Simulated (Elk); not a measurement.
# Mn3ZnC: magneto-optical Kerr spectrum, part 2 of 2

Wanted: σ_xx, σ_xy and the Kerr angle of Mn3ZnC with spin–orbit coupling.

Elk 11.2.3 (patched build); LDA (Perdew-Wang); all-electron APW+lo, Dirac cores, scalar-relativistic bands with second-variational spin-orbit coupling.

So far. Step 2 (Self-consistent run): After 30 cycles the largest moment stands at 2.03 μB.

### 4. Optics with a broadening of 0.20 eV

The broadening stands for the lifetime of the excited states; it lowers and widens the peaks.

Contents of elk.in:

```
tasks
  121
  122

xctype
  3

rgkmax
  7.0

nempty
  14

swidth
  0.0075

reducebf
  0.5

epsengy
  1e-05

maxscl
  100

lmaxi
  3

spinpol
  .true.

spinorb
  .true.

cmagz
  .true.

intraband
  .false.

sppath
  './'

avec
  7.32370351585 0.00000000000 0.00000000000
  0.00000000000 7.32370351585 0.00000000000
  0.00000000000 0.00000000000 7.32370351585

atoms
  3
  'Mn.in'
  3
  0.0000000000 0.5000000000 0.5000000000   0.000000 0.000000 -0.000105
  0.5000000000 0.5000000000 0.0000000000   0.000000 0.000000 -0.000105
  0.5000000000 0.0000000000 0.5000000000   0.000000 0.000000 -0.000105
  'Zn.in'
  1
  0.0000000000 0.0000000000 0.0000000000   0.000000 0.000000 0.000000
  'C.in'
  1
  0.5000000000 0.5000000000 0.5000000000   0.000000 0.000000 0.000000

ngridk
  10 10 10

wplot
  240 100 0
  0.00000 0.30000

optcomp
  1 1
  1 2
  3 3
```

Launch:

```bash
$ OMP_NUM_THREADS=4 elk
```

Log:

```text
┌─────────────────────────────────┐
│ Elk code version 11.2.3 started │
└─────────────────────────────────┘

┌────────────────────┐
│ Current task : 121 │
└────────────────────┘

Info(checkmt): changed muffin-tin radius of species 1 (Mn) from   2.4000 to   2.0639
Info(checkmt): changed muffin-tin radius of species 3 (C) from   1.8000 to   1.5479

Info(dielectric):
 dielectric tensor written to EPSILON_ij.OUT
 optical conductivity written to SIGMA_ij.OUT
 for components
  i = 1, j = 1
  i = 1, j = 2
  i = 3, j = 3

┌────────────────────┐
│ Current task : 122 │
└────────────────────┘

Warning(chksvso): spin-orbit splittings by the second variation are low [figures from our tests cut]: local-orbitals by j (lorbdm 7 and 8, zora) mend levels alone

Info(dielectric):
 dielectric tensor written to EPSILON_ij.OUT
 optical conductivity written to SIGMA_ij.OUT
 for components
  i = 1, j = 1
  i = 1, j = 2

Info(moke):
 complex Kerr angle in degrees written to KERR.OUT

┌──────────────────┐
│ Elk code stopped │
└──────────────────┘
```

Elapsed: 1.8 min, on 4 threads of Arm Neoverse V1, shared host; peak memory 0.05 GiB; 7.1 min of CPU time.

Intraband term left out, so in a metal the low energies lack the Drude part. Polar Kerr angle against photon energy; values in degrees:

```csv
photon energy (eV),rotation,ellipticity
0.0,0,0
0.5,0.327,0.116
1.0,0.267,0.0546
1.5,0.302,0.0964
2.0,0.283,0.180
2.5,0.240,0.156
3.0,0.261,0.224
3.5,0.0408,0.309
4.0,0.0761,0.0568
4.5,0.122,0.211
5.0,0.0256,0.174
5.5,0.0174,0.0505
6.0,0.103,0.0324
6.5,0.150,0.105
7.0,0.0326,0.203
7.5,0.0116,0.0411
8.0,0.00820,0.0989
```

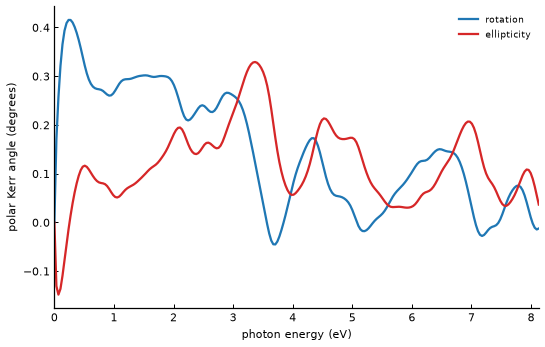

Polar Kerr angle against photon energy.

Intraband term left out, so in a metal the low energies lack the Drude part. Optical conductivity against photon energy:

```csv
photon energy (eV),Re sigma xx (S/cm),Im sigma xx (S/cm),Re sigma xy (S/cm),Im sigma xy (S/cm),Re sigma zz (S/cm),Im sigma zz (S/cm)
0.0,2070,0,-167,0,2065,0
0.5,3051,-1782,-148,-49.7,3051,-1780
1.0,4943,-1852,-143,-66.9,4942,-1850
1.5,5755,-711,-108,-134,5749,-709
2.0,5868,310,-26.1,-159,5871,307
2.5,5161,636,-5.67,-102,5163,634
3.0,4437,715,10.7,-88.9,4436,712
3.5,4169,-306,32.1,-60.4,4173,-305
4.0,5564,-774,-11.8,-28.0,5563,-775
4.5,5474,-153,11.5,-69.5,5473,-154
5.0,6925,-1258,22.4,-66.8,6926,-1256
5.5,8581,1994,19.3,-20.5,8581,1996
6.0,6573,3779,10.7,-41.4,6571,3778
6.5,5101,3273,28.3,-40.1,5101,3271
7.0,5163,2918,50.1,-12.6,5165,2921
7.5,4907,3710,10.7,-1.74,4906,3707
8.0,3716,3536,17.8,3.32,3719,3536
```

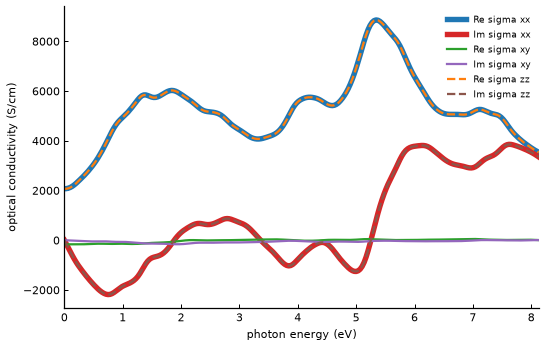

Optical conductivity against photon energy.

### 5. Optics with a broadening of 0.11 eV

The broadening stands for the lifetime of the excited states; it lowers and widens the peaks.

Edit elk.in of step 4 so:

```diff
@@ -14,3 +14,3 @@
 swidth
-  0.0075
+  0.004
```

Launch:

```bash
$ OMP_NUM_THREADS=4 elk
```

Log:

```text
┌─────────────────────────────────┐
│ Elk code version 11.2.3 started │
└─────────────────────────────────┘

┌────────────────────┐
│ Current task : 121 │
└────────────────────┘

Info(checkmt): changed muffin-tin radius of species 1 (Mn) from   2.4000 to   2.0639
Info(checkmt): changed muffin-tin radius of species 3 (C) from   1.8000 to   1.5479

Info(dielectric):
 dielectric tensor written to EPSILON_ij.OUT
 optical conductivity written to SIGMA_ij.OUT
 for components
  i = 1, j = 1
  i = 1, j = 2
  i = 3, j = 3

┌────────────────────┐
│ Current task : 122 │
└────────────────────┘

Warning(chksvso): spin-orbit splittings by the second variation are low [figures from our tests cut]: local-orbitals by j (lorbdm 7 and 8, zora) mend levels alone

Info(dielectric):
 dielectric tensor written to EPSILON_ij.OUT
 optical conductivity written to SIGMA_ij.OUT
 for components
  i = 1, j = 1
  i = 1, j = 2

Info(moke):
 complex Kerr angle in degrees written to KERR.OUT

┌──────────────────┐
│ Elk code stopped │
└──────────────────┘
```

Elapsed: 1.8 min, on 4 threads; peak memory 0.05 GiB; 7 min of CPU time.

Intraband term left out, so in a metal the low energies lack the Drude part. Polar Kerr angle against photon energy; values in degrees:

```csv
photon energy (eV),rotation,ellipticity
0.0,0,0
0.5,0.296,0.221
1.0,0.241,0.0327
1.5,0.309,0.101
2.0,0.317,0.218
2.5,0.274,0.177
3.0,0.283,0.233
3.5,0.0161,0.378
4.0,0.0887,-0.00877
4.5,0.132,0.289
5.0,0.0382,0.215
5.5,-0.00756,0.0421
6.0,0.105,0.00938
6.5,0.178,0.121
7.0,0.0161,0.276
7.5,-0.0200,-0.00628
8.0,-0.0367,0.165
```

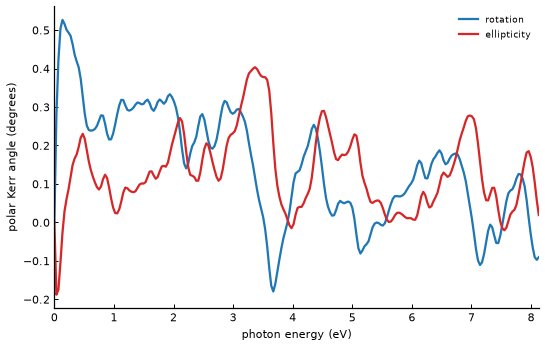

Polar Kerr angle against photon energy.

### 6. The strongest peak

The largest local extreme of the rotation above 1.5 eV, for majority spin along +z:

```csv
broadening (eV),energy (eV),rotation (°),ellipticity (°),rotation at 1.96 eV (°)
0.20,1.53,0.302,0.100,0.292
0.11,1.94,0.333,0.179,0.329
```

### 7. Results

| Item | Value |
| --- | --- |
| net spin moment | 6.21 μB a cell |
| strongest peak above 1.5 eV | 0.30° at 1.5 eV |
| rotation at 1.96 eV | 0.29° |

What this shows: Above 1.5 eV the rotation peaks at 1.53 eV, with 0.30° for majority spin along +z at a broadening of 0.20 eV. The run's majority spin points along +z; the magnetisation points the other way, and the angle changes sign with it. The intraband (Drude) term is left out, which matters in a metal: most under about 1.5 eV, and higher wherever the diagonal response is small. Between 0.3 and 1.5 eV the same spectrum reaches a larger 0.41° at 0.31 eV, where it is less sure. These are independent-particle spectra on a 10×10×10 mesh, not shown converged. A linearisation energy was not found in some loops, which can move the energies.

[Logs and program files are shortened in this print: banners, set-up blocks, solver, clock and traceback lines can be left out without a mark of their own.]

[Logs are printed without paths, hosts, clocks, repeated set-up lines and the standing remarks that a program may print on its own settings, such as how far it seeks lower states.]

[Hosts, paths, dates, database ids (printed as entryN), source tags and the programs' standing remarks are cut or masked in the printed files.]

[Where a cell is said to come from a database of computed structures, the database is the Materials Project.]
